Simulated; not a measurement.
**W(100) (Im-3m bulk, 5 atomic planes (those closer than 0.6 Å count as one), 6 Å) with one Cu in place of W in a 2 × 2 cell: images, spectra and barriers**

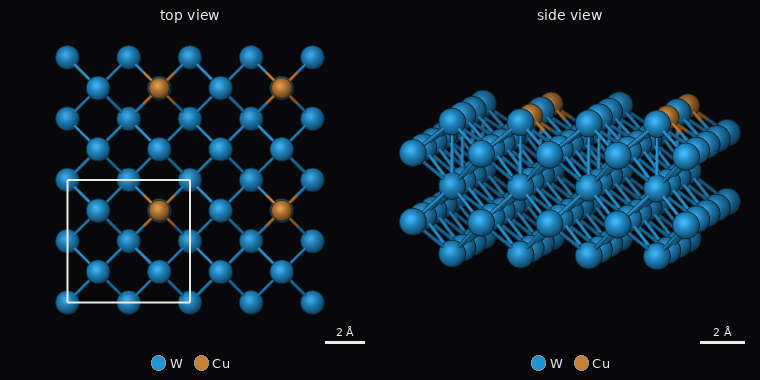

The relaxed structure from above and from the side.

These are results of an electronic-structure code, DFT PBE, scalar-relativistic, plane waves, PAW, not measurements. Cutoff 420 eV, 9 × 9 k-points, Gaussian smearing 0.1 eV, dipole correction. The slab is a cut without reconstruction beyond its cell, at the source's lattice constants, with its lower half held fixed and the rest relaxed. The defects repeat every 6.4 Å and interact, so states at the Fermi level and the work function belong to this dense array. No spin polarisation. Spin–orbit coupling is left out; with W it can shift levels and gaps. The run couldn't confirm all of its levels under its output density. The run warns that the functional's potential is rough in the thin density of the vacuum, where the tip is; weak contrasts and barriers may feel it.

Tersoff–Hamann simulation (s-wave tip); biases are sample biases. Bias windows are sharp sums over the levels of the k mesh.

```
W Cu
1.0
     6.38920    0.00000    0.00000
     0.00000    6.38920    0.00000
     0.00000    0.00000   26.38920
W Cu
19 1
Direct
  0.25000 0.25000 0.37894
  0.25000 0.75000 0.37894
  0.75000 0.25000 0.37894
  0.75000 0.75000 0.37894
  0.00000 0.00000 0.43947
  0.00000 0.50000 0.43947
  0.50000 0.00000 0.43947
  0.50000 0.50000 0.43947
  0.25000 0.25000 0.49807
  0.25000 0.75000 0.49797
  0.75000 0.25000 0.49797
  0.75000 0.75000 0.49846
  0.00017 0.00017 0.56045
  0.00017 0.49983 0.56045
  0.49983 0.00017 0.56045
  0.49983 0.49983 0.56045
  0.25000 0.25000 0.61108
  0.25000 0.75000 0.61174
  0.75000 0.25000 0.61174
  0.75000 0.75000 0.61288
```

The last single point, restarted from the relaxation's density, took 2.6 min on 4 threads of Intel(R) Xeon(R) Platinum 8488C (Sapphire Rapids) (shared host), peak memory 5.3 GiB.

### 1. The defect in the image

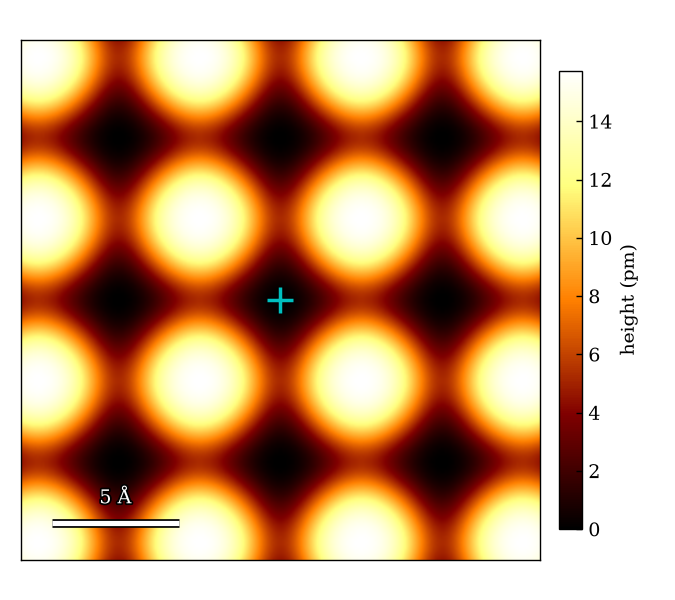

Constant-current image at a set point of 1.0 × 10⁻⁵ e/Å³, sample bias −2.00 V, of W(100) (Im-3m bulk, 5 atomic planes (those closer than 0.6 Å count as one), 6 Å) with one defect or adsorbate in every 2 × 2 cell; the cross marks its site, and a white outline, where drawn, is that cell.

The feature is Cu in place of W. How does it appear?

Answer. Its site appears as a depression about 15 pm deep against the mean of the area farther than 3.6 Å from it. The brightest spots lie over the top W atoms away from the dopant; the darkest points are over the Cu dopant.

### 2. One image

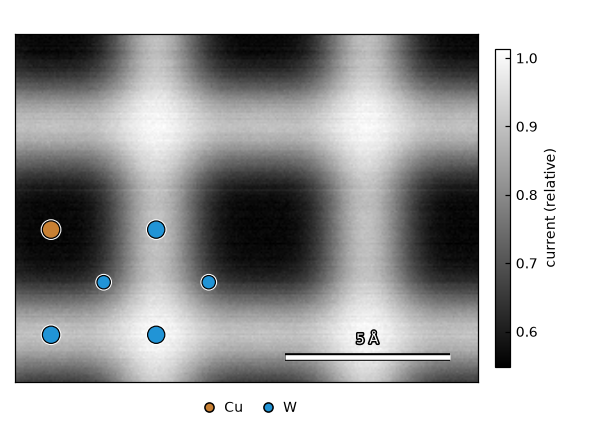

Constant-height image 3.5 Å above the topmost atom of this surface, sample bias +0.50 V. The atoms seen from above are drawn over one corner (deeper ones smaller). Noise was added to mimic a scan.

Assign the bright and dark features to the surface structure.

Answer. The brightest spots lie over the top W atoms away from the dopant, with weaker maxima over the top W atoms next to the dopant; the darkest points are over the Cu dopant. The brightest point carries 1.8 times the current of the darkest.

### 3. Approach curves

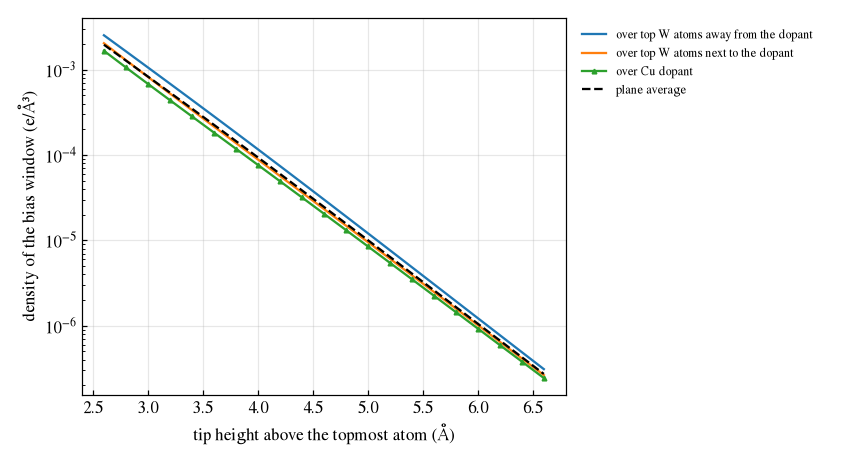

Approach curves over this surface at a sample bias of −2.00 V.

How fast does the current decay, and what apparent barrier height does that imply?

Answer. Near 4 Å the plane average falls as exp(−2.21 z/Å), a factor of 9.1 per ångström, which gives an apparent barrier of 4.7 eV (0.952 eV Å² times the slope squared). The vacuum level lies 3.89 eV above zero bias. The apparent barrier is above 3.89 eV. At 4 Å the 0.25 eV of states nearest the highest filled state carry 40 % of the density.

### 4. States by depth

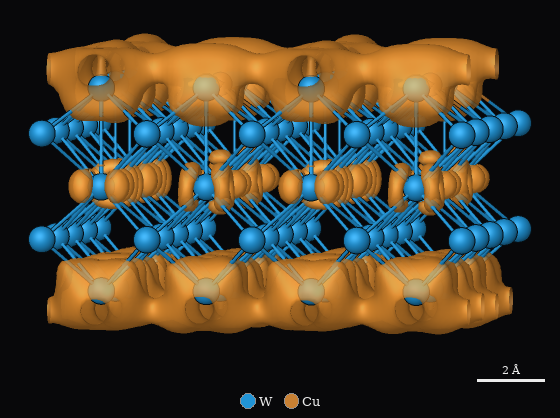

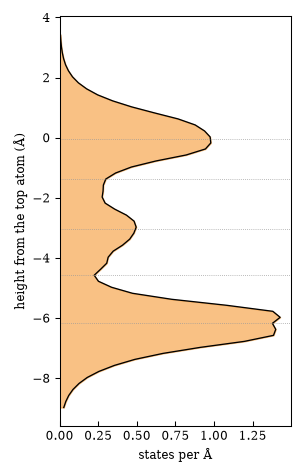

Density of all states between −0.25 and 0.00 eV (zero: the Fermi level) of this surface: orange isosurface at 1.8 × 10⁻² e/Å³, seen from the side, and the full density summed over planes, the part near the nuclei included (dotted lines mark the atomic planes).

The first picture shows the smooth PAW orbitals' density alone, which lacks about 12 % of these states' charge, near the nuclei; the shares below count all of it.

Where in the slab do these states sit?

Answer. The window holds 6 states per cell. Shares by plane (space cut midway between planes), top to bottom: CuW3 29 %, W (4 atoms) 9 %, W (4 atoms) 11 %, W (4 atoms) 9 %, W (4 atoms) 42 %; the outer planes' shares include the vacuum, and density in a gap between layers is shared out between the planes on either side.

### 5. Bias series

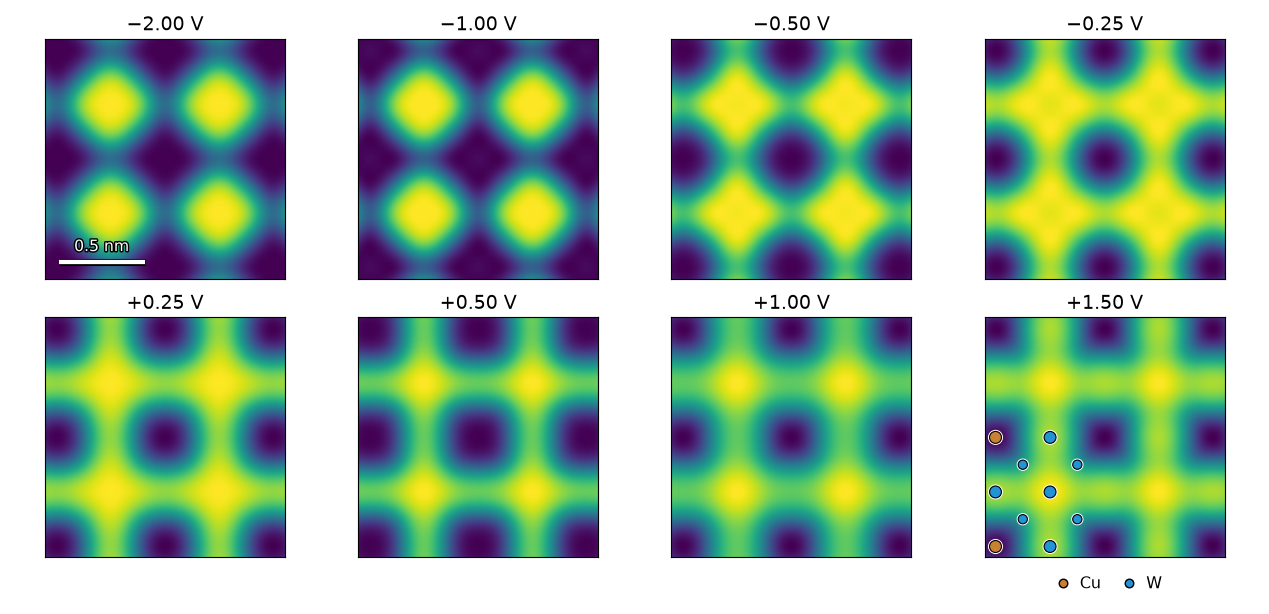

Constant-current images of this surface at 8 sample biases, each on its own colour scale; the last has the atoms seen from above drawn over one corner (deeper ones smaller).

How do the images change with bias?

Answer.
| bias | set point (e/Å³) | corrugation | brightest over |
| --- | --- | --- | --- |
| −2.00 V | 9.4 × 10⁻⁵ | 19 pm | top W atoms away from the dopant |
| −1.00 V | 7.2 × 10⁻⁵ | 19 pm | top W atoms away from the dopant |
| −0.50 V | 5.4 × 10⁻⁵ | 25 pm | points just beside the top W atoms away from the dopant |
| −0.25 V | 3.7 × 10⁻⁵ | 41 pm | points 1.4 Å to the side of the top W atoms away from the dopant and top W atoms away from the dopant |
| +0.25 V | 5.2 × 10⁻⁵ | 39 pm | top W atoms away from the dopant |
| +0.50 V | 1.2 × 10⁻⁴ | 28 pm | top W atoms away from the dopant |
| +1.00 V | 2.9 × 10⁻⁴ | 83 pm | top W atoms away from the dopant |
| +1.50 V | 4.1 × 10⁻⁴ | 77 pm | top W atoms away from the dopant |

The slab has states at the Fermi level, so this model gives a current down to small biases. Its work function (top face) is 3.89 eV.
